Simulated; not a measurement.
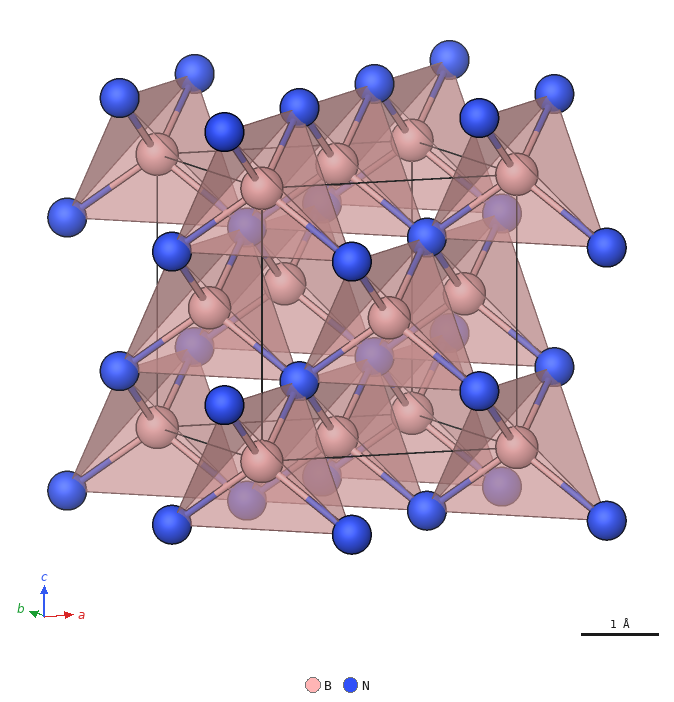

Figure 1. The input geometry (polyhedral view of the cell 4 times as large as that of the calculation, set on its symmetry axes, seen slightly off an axis; polyhedra are completed across the faces of the cell).

## Geometry relaxation of BN (part 1 of 2)

System: BN (F-43m, 2 atoms in the cell).
Method: DFT LDA, scalar-relativistic, plane waves, PAW, no spin polarisation.

The structure derives from a Materials Project entry. It belongs to a series of runs on one base structure; here: relaxed at 16 GPa.

## The program's output
```
Engine: dft, x86_64-unknown-linux-gnu
Pseudopotentials: kind: paw
Pseudopotential: B, paw, valence charge 3, recommended cutoff 420 eV (normal), B.paw
Pseudopotential: N, paw, valence charge 5, recommended cutoff 420 eV (normal), N.paw
Functional definition: SPW92
  exchange = slater_x
  correlation = pw_c
Crystal: 2 atoms, lattice volume = 11.476 Å³
Basis set: ecut = 420 eV, 229 PW (Γ)
Bands: 8, of which v1, the nominal top of the filled ones, is band 4 counted from 1 (3 counted from 0)
Symmetry: 24 space group operations
Space group: F-43m (ITA 216), of the structure as read, at distance tolerance 2.3e-5 Å
k-points: 72 of 1728 (time reversal used)
Non-local potential: B, projectors of the file, l = 0: 2, l = 1: 2, l = 2: 1
Non-local potential: N, projectors of the file, l = 0: 2, l = 1: 2, l = 2: 1
PAW form: soft (Blöchl's): semilocal exchange-correlation on the pseudo side does not see the compensation charge
PAW frozen core: B, regenerated for the run's functional, and the local potential with it (the file was generated under x = pbe(κ = 0.804, μ = 0.2195149727645171), c = pbe(β = 0.06672455060314922))
PAW frozen core: N, regenerated for the run's functional, and the local potential with it (the file was generated under x = pbe(κ = 0.804, μ = 0.2195149727645171), c = pbe(β = 0.06672455060314922))
PAW one-centre angular grid: B, 110 points (default); XC on 64 Gauss nodes
PAW one-centre angular grid: N, 110 points (default); XC on 64 Gauss nodes
Initial density: superposition of atomic densities (neutral atoms: chi_scale 0, normalization atom), corrected by the library's trained network
Initial wavefunctions: pseudopotential atomic-orbital guess
Functional: x = slater, c = lda
SCF iter   1: F=—  HF=-526.470275 eV  |F-HF|=—  |Δ(HF+E_count)|=         —  Δρ=7.92e-3  dr2=5.28e-3  ethr=1.77e-3  ⟨swp⟩=3.8  Hψ=3289  notcnv=0  defer=110
preconditioner: auto → none  [insulator: Δε(μ)=4.330 eV  Ē_g=20.229 eV  n_scr=0 (ndim 8)  ℏωp=31.0 eV  f_vac=0.000  ε∞_Penn≈3.3]
SCF iter   2: F=—  HF=-526.468771 eV  |F-HF|=—  |Δ(HF+E_count)|=   1.50e-3  Δρ=3.29e-3  dr2=4.54e-4  ethr=6.60e-5  ⟨swp⟩=2.2  Hψ=1335  notcnv=0  defer=135
SCF iter   3: F=—  HF=-526.468630 eV  |F-HF|=—  |Δ(HF+E_count)|=   1.40e-4  Δρ=1.39e-3  dr2=7.18e-5  ethr=5.67e-6  ⟨swp⟩=2.9  Hψ=982  notcnv=0  defer=135
SCF iter   4: F=—  HF=-526.468609 eV  |F-HF|=—  |Δ(HF+E_count)|=   2.18e-5  Δρ=2.93e-4  dr2=3.10e-6  ethr=8.98e-7  ⟨swp⟩=1.0  Hψ=576  notcnv=0
iter 5 did not close the SCF: its close was put off for the readings that it lacked (scf_convergence_deferred on its scf_iter line)
SCF iter   5: F=-526.468608 eV  HF=-526.468608 eV  |F-HF|=7.38e-9  |Δ(HF+E_count)|=   8.14e-7  Δρ=2.69e-5  dr2=3.00e-8  ethr=3.88e-8  ⟨swp⟩=1.1  Hψ=610  notcnv=0  defer=2
SCF iter   6: F=-526.468608 eV  HF=-526.468608 eV  |F-HF|=3.75e-12  |Δ(HF+E_count)|=   3.74e-9  Δρ=1.61e-6  dr2=6.79e-11  ethr=3.75e-10  ⟨swp⟩=7.1  Hψ=3802  notcnv=0
SCF 1 converged in 6 iterations: F = -526.468608 eV  dr2 = 6.79e-11
  greatest PAW one-centre occupation: 0.782 electrons in one spin orbital (limit 2), on the N atom at site 1 (counted from 0), in its partial waves of l = 0
relax step   1: F+E_penalty+E_count = -526.46860774 eV  Δ(F+E_penalty+E_count) = +0.000e0 eV  max|allowed force component| = 3.654e-16 eV/Å  Δτ_max = 0.0000 Å  P = -0.009 GPa  Ω = 11.476 Å³  (6 SCF iters, dr2 threshold 1.00e-7 eV, accepted)
Crystal: 2 atoms, lattice volume = 11.219 Å³
Initial density: handed on by an earlier stage of this run
Initial wavefunctions: those handed on with the density
iter 1 solved again at ethr=4.52e-5 eV; its pass at ethr=3.10e-3 eV (dr2=3.62e-3 eV) is discarded
SCF iter   1: F=—  HF=-526.464522 eV  |F-HF|=—  |Δ(HF+E_count)|=         —  Δρ=6.14e-3  dr2=3.55e-3  ethr=4.52e-5  ⟨swp⟩=1.0  Hψ=3793  notcnv=0  defer=64
preconditioner: auto → none  [insulator: Δε(μ)=4.476 eV  Ē_g=20.599 eV  n_scr=0 (ndim 8)  ℏωp=31.4 eV  f_vac=0.000  ε∞_Penn≈3.3]
SCF iter   2: F=—  HF=-526.463252 eV  |F-HF|=—  |Δ(HF+E_count)|=   1.27e-3  Δρ=2.17e-3  dr2=3.87e-4  ethr=4.43e-5  ⟨swp⟩=2.5  Hψ=966  notcnv=0  defer=135
SCF iter   3: F=—  HF=-526.463117 eV  |F-HF|=—  |Δ(HF+E_count)|=   1.35e-4  Δρ=6.94e-4  dr2=4.60e-5  ethr=4.84e-6  ⟨swp⟩=3.0  Hψ=1002  notcnv=0  defer=137
SCF iter   4: F=—  HF=-526.463101 eV  |F-HF|=—  |Δ(HF+E_count)|=   1.63e-5  Δρ=1.03e-4  dr2=3.95e-7  ethr=5.75e-7  ⟨swp⟩=2.3  Hψ=885  notcnv=0  defer=4
SCF iter   5: F=-526.463101 eV  HF=-526.463101 eV  |F-HF|=2.16e-12  |Δ(HF+E_count)|=   1.03e-8  Δρ=1.98e-6  dr2=1.85e-10  ethr=2.50e-9  ⟨swp⟩=9.0  Hψ=3811  notcnv=0
SCF 2 converged in 5 iterations: F = -526.463101 eV  dr2 = 1.85e-10
  greatest PAW one-centre occupation: 0.784 electrons in one spin orbital (limit 2), on the N atom at site 1 (counted from 0), in its partial waves of l = 0
relax step   2: F+E_penalty+E_count = -526.46310086 eV  Δ(F+E_penalty+E_count) = +5.507e-3 eV  max|allowed force component| = 2.035e-16 eV/Å  Δτ_max = 0.0000 Å  P = +9.768 GPa  Ω = 11.219 Å³  energy of the carried Pulay correction = +2.189e-3 eV  (5 SCF iters, dr2 threshold 2.00e-7 eV, accepted)
Crystal: 2 atoms, lattice volume = 11.061 Å³
Basis set: ecut = 420 eV, 181 PW (Γ)
iter 1 solved again at ethr=1.83e-5 eV; its pass at ethr=3.10e-3 eV (dr2=1.46e-3 eV) is discarded
SCF iter   1: F=—  HF=-526.452251 eV  |F-HF|=—  |Δ(HF+E_count)|=         —  Δρ=3.94e-3  dr2=1.43e-3  ethr=1.83e-5  ⟨swp⟩=1.2  Hψ=3775  notcnv=0  defer=72
preconditioner: auto → none  [insulator: Δε(μ)=4.472 eV  Ē_g=20.805 eV  n_scr=0 (ndim 8)  ℏωp=31.6 eV  f_vac=0.000  ε∞_Penn≈3.3]
SCF iter   2: F=—  HF=-526.451737 eV  |F-HF|=—  |Δ(HF+E_count)|=   5.14e-4  Δρ=1.38e-3  dr2=1.53e-4  ethr=1.79e-5  ⟨swp⟩=2.5  Hψ=967  notcnv=0  defer=138
SCF iter   3: F=—  HF=-526.451684 eV  |F-HF|=—  |Δ(HF+E_count)|=   5.35e-5  Δρ=4.40e-4  dr2=1.80e-5  ethr=1.91e-6  ⟨swp⟩=2.7  Hψ=935  notcnv=0  defer=98
SCF iter   4: F=-526.451678 eV  HF=-526.451678 eV  |F-HF|=1.02e-8  |Δ(HF+E_count)|=   6.23e-6  Δρ=6.52e-5  dr2=1.54e-7  ethr=2.50e-9  ⟨swp⟩=8.1  Hψ=4422  notcnv=0
SCF 3 converged in 4 iterations: F = -526.451678 eV  dr2 = 1.54e-7
  greatest PAW one-centre occupation: 0.786 electrons in one spin orbital (limit 2), on the N atom at site 1 (counted from 0), in its partial waves of l = 0
relax step   3: F+E_penalty+E_count = -526.45167764 eV  Δ(F+E_penalty+E_count) = +1.142e-2 eV  max|allowed force component| = 1.862e-16 eV/Å  Δτ_max = 0.0000 Å  P = +16.275 GPa  Ω = 11.061 Å³  energy of the carried Pulay correction = +3.558e-3 eV  (4 SCF iters, dr2 threshold 2.00e-7 eV, accepted)
Crystal: 2 atoms, lattice volume = 11.068 Å³
iter 1 solved again at ethr=3.52e-8 eV; its pass at ethr=3.10e-3 eV (dr2=2.82e-6 eV) is discarded
SCF iter   1: F=—  HF=-526.452284 eV  |F-HF|=—  |Δ(HF+E_count)|=         —  Δρ=1.90e-4  dr2=2.74e-6  ethr=3.52e-8  ⟨swp⟩=1.0  Hψ=3634  notcnv=0
preconditioner: auto → none  [insulator: Δε(μ)=4.433 eV  Ē_g=20.788 eV  n_scr=0 (ndim 8)  ℏωp=31.6 eV  f_vac=0.000  ε∞_Penn≈3.3]
SCF iter   2: F=—  HF=-526.452283 eV  |F-HF|=—  |Δ(HF+E_count)|=   1.05e-6  Δρ=5.75e-5  dr2=2.78e-7  ethr=3.43e-8  ⟨swp⟩=2.6  Hψ=873  notcnv=0
SCF iter   3: F=-526.452283 eV  HF=-526.452283 eV  |F-HF|=1.93e-8  |Δ(HF+E_count)|=   1.11e-7  Δρ=1.95e-5  dr2=2.88e-8  ethr=2.36e-9  ⟨swp⟩=8.1  Hψ=3657  notcnv=0
SCF 4 converged in 3 iterations: F = -526.452283 eV  dr2 = 2.88e-8
relax step   4: F+E_penalty+E_count = -526.45228272 eV  Δ(F+E_penalty+E_count) = -6.051e-4 eV  max|allowed force component| = 1.434e-16 eV/Å  Δτ_max = 0.0000 Å  P = +15.996 GPa  Ω = 11.068 Å³  energy of the carried Pulay correction = +3.500e-3 eV  (3 SCF iters, dr2 threshold 1.89e-7 eV, accepted)
Initial wavefunctions: pseudopotential atomic-orbital guess (no wavefunctions were taken with the density)
iter 1 solved again at ethr=2.06e-8 eV; its pass at ethr=3.10e-3 eV (dr2=1.65e-6 eV) is discarded
SCF iter   1: F=—  HF=-526.449382 eV  |F-HF|=—  |Δ(HF+E_count)|=         —  Δρ=3.35e-4  dr2=1.86e-6  ethr=2.06e-8  ⟨swp⟩=3.3  Hψ=4919  notcnv=0  defer=117
preconditioner: auto → none  [insulator: Δε(μ)=4.430 eV  Ē_g=20.788 eV  n_scr=0 (ndim 8)  ℏωp=31.6 eV  f_vac=0.000  ε∞_Penn≈3.3]
SCF iter   2: F=—  HF=-526.449382 eV  |F-HF|=—  |Δ(HF+E_count)|=   1.07e-7  Δρ=1.58e-4  dr2=4.09e-7  ethr=2.06e-8  ⟨swp⟩=2.5  Hψ=856  notcnv=0  defer=44
SCF iter   3: F=—  HF=-526.449383 eV  |F-HF|=—  |Δ(HF+E_count)|=   6.99e-7  Δρ=5.07e-5  dr2=7.94e-8  ethr=5.11e-9  ⟨swp⟩=1.9  Hψ=761  notcnv=0
SCF iter   4: F=—  HF=-526.449383 eV  |F-HF|=—  |Δ(HF+E_count)|=   5.83e-9  Δρ=5.04e-6  dr2=7.31e-10  ethr=9.93e-10  ⟨swp⟩=2.6  Hψ=862  notcnv=0
SCF iter   5: F=—  HF=-526.449383 eV  |F-HF|=—  |Δ(HF+E_count)|=  1.15e-10  Δρ=3.61e-7  dr2=3.78e-12  ethr=9.13e-12  ⟨swp⟩=2.1  Hψ=863  notcnv=0
SCF iter   6: F=-526.449383 eV  HF=-526.449383 eV  |F-HF|=1.14e-13  |Δ(HF+E_count)|=  5.68e-13  Δρ=2.19e-8  dr2=1.32e-14  ethr=1.00e-12  ⟨swp⟩=5.1  Hψ=2593  notcnv=0
SCF 5 converged in 6 iterations: F = -526.449383 eV  dr2 = 1.32e-14
relax step   5: F+E_penalty+E_count = -526.44938308 eV  Δ(F+E_penalty+E_count) = +2.900e-3 eV  max|allowed force component| = 1.677e-16 eV/Å  Δτ_max = 0.0000 Å  P = +15.538 GPa  Ω = 11.068 Å³  stress off target by 4.62e-1 GPa  SCF on the basis re-selected at this cell (its energy is not comparable with the rows above)  (6 SCF iters)
basis re-selected at this cell: Δ(F+E_penalty+E_count) = +2.900e-3 eV, ΔP = -0.459 GPa vs the last step (what re-selecting the basis moved, of the pressure what is left beyond the Pulay correction that the steps carried, after the strain that the cell walked since its last selection, with what the two solves' SCF thresholds leave and, on support functions, any second-order correction that the steps lacked; it is no measure of the basis error at this ecutwfc). This SCF's stress stands 4.62e-1 GPa from its target on what of the cell is left free (relax.cell.stress_tol is 2.00e-2 GPa) and its largest allowed force component is 1.68e-16 eV/Å (relax.f_tol is 1.00e-3 eV/Å): not within both, so this SCF does not close the relaxation
Crystal: 2 atoms, lattice volume = 11.057 Å³
iter 1 solved again at ethr=9.10e-8 eV; its pass at ethr=3.10e-3 eV (dr2=7.28e-6 eV) is discarded
SCF iter   1: F=—  HF=-526.448404 eV  |F-HF|=—  |Δ(HF+E_count)|=         —  Δρ=2.78e-4  dr2=7.09e-6  ethr=9.10e-8  ⟨swp⟩=1.0  Hψ=3638  notcnv=0
preconditioner: auto → none  [insulator: Δε(μ)=4.435 eV  Ē_g=20.803 eV  n_scr=0 (ndim 8)  ℏωp=31.6 eV  f_vac=0.000  ε∞_Penn≈3.3]
SCF iter   2: F=—  HF=-526.448402 eV  |F-HF|=—  |Δ(HF+E_count)|=   2.54e-6  Δρ=9.72e-5  dr2=7.57e-7  ethr=8.87e-8  ⟨swp⟩=2.5  Hψ=876  notcnv=0
SCF iter   3: F=-526.448401 eV  HF=-526.448401 eV  |F-HF|=4.76e-8  |Δ(HF+E_count)|=   2.65e-7  Δρ=3.09e-5  dr2=8.88e-8  ethr=2.50e-9  ⟨swp⟩=8.6  Hψ=3871  notcnv=0
SCF 6 converged in 3 iterations: F = -526.448401 eV  dr2 = 8.88e-8
relax step   6: F+E_penalty+E_count = -526.44840124 eV  Δ(F+E_penalty+E_count) = +9.818e-4 eV  max|allowed force component| = 1.573e-16 eV/Å  Δτ_max = 0.0000 Å  P = +15.993 GPa  Ω = 11.057 Å³  energy of the carried Pulay correction = +9.193e-5 eV  (3 SCF iters, dr2 threshold 2.00e-7 eV, accepted)
iter 1 solved again at ethr=3.75e-9 eV; its pass at ethr=3.10e-3 eV (dr2=3.00e-7 eV) is discarded
SCF iter   1: F=—  HF=-526.448380 eV  |F-HF|=—  |Δ(HF+E_count)|=         —  Δρ=3.08e-5  dr2=8.75e-8  ethr=3.75e-9  ⟨swp⟩=3.0  Hψ=4943  notcnv=0  defer=118
preconditioner: auto → none  [insulator: Δε(μ)=4.432 eV  Ē_g=20.803 eV  n_scr=0 (ndim 8)  ℏωp=31.6 eV  f_vac=0.000  ε∞_Penn≈3.3]
SCF iter   2: F=—  HF=-526.448380 eV  |F-HF|=—  |Δ(HF+E_count)|=   2.71e-8  Δρ=1.38e-5  dr2=1.24e-8  ethr=1.09e-9  ⟨swp⟩=2.0  Hψ=840  notcnv=0  defer=117
SCF iter   3: F=—  HF=-526.448380 eV  |F-HF|=—  |Δ(HF+E_count)|=   3.24e-9  Δρ=4.96e-6  dr2=2.29e-9  ethr=1.55e-10  ⟨swp⟩=2.1  Hψ=865  notcnv=0  defer=117
SCF iter   4: F=—  HF=-526.448380 eV  |F-HF|=—  |Δ(HF+E_count)|=  6.57e-10  Δρ=9.21e-7  dr2=3.06e-11  ethr=2.87e-11  ⟨swp⟩=2.3  Hψ=860  notcnv=0  defer=117
SCF iter   5: F=-526.448380 eV  HF=-526.448380 eV  |F-HF|=1.14e-13  |Δ(HF+E_count)|=  1.93e-12  Δρ=2.89e-8  dr2=2.79e-14  ethr=1.00e-12  ⟨swp⟩=7.8  Hψ=2955  notcnv=0
SCF 7 converged in 5 iterations: F = -526.448380 eV  dr2 = 2.79e-14
relax step   7: F+E_penalty+E_count = -526.44838047 eV  Δ(F+E_penalty+E_count) = +2.077e-5 eV  max|allowed force component| = 1.272e-16 eV/Å  Δτ_max = 0.0000 Å  P = +15.993 GPa  Ω = 11.057 Å³  stress off target by 6.66e-3 GPa  SCF on the basis re-selected at this cell (its energy is not comparable with the rows above)  (5 SCF iters)
```

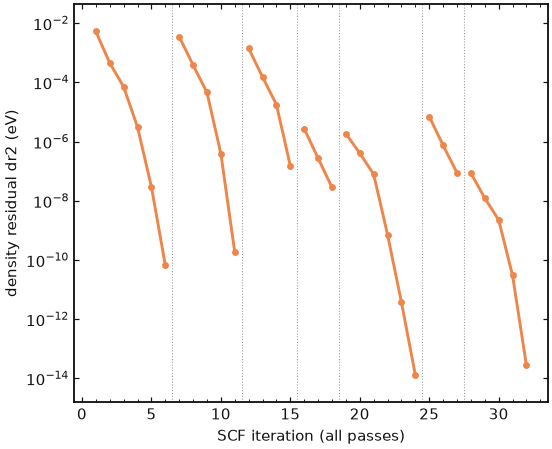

Figure 2. Convergence of the self-consistent field: density residual dr2 against the SCF iteration. The dotted lines part the SCF passes of the relaxation: geometry steps, rejected trials and re-solves on a re-selected basis. The 7 passes take 3 to 6 iterations each, 32 in all.

Timing: the LDA cell relaxation behind this (2 atoms in its input) took 26 s of wall time on one thread of Intel Xeon at 2.5 GHz (Skylake/Cascade Lake), with a peak memory of 0.3 GiB. Command: `dft run input.yaml --threads 1 --pin off --max-ram 3072MiB --backend cpu --events-out ev --progress --plain --runs-dir out`. The host was shared, so the time is rough. The program was a development build.
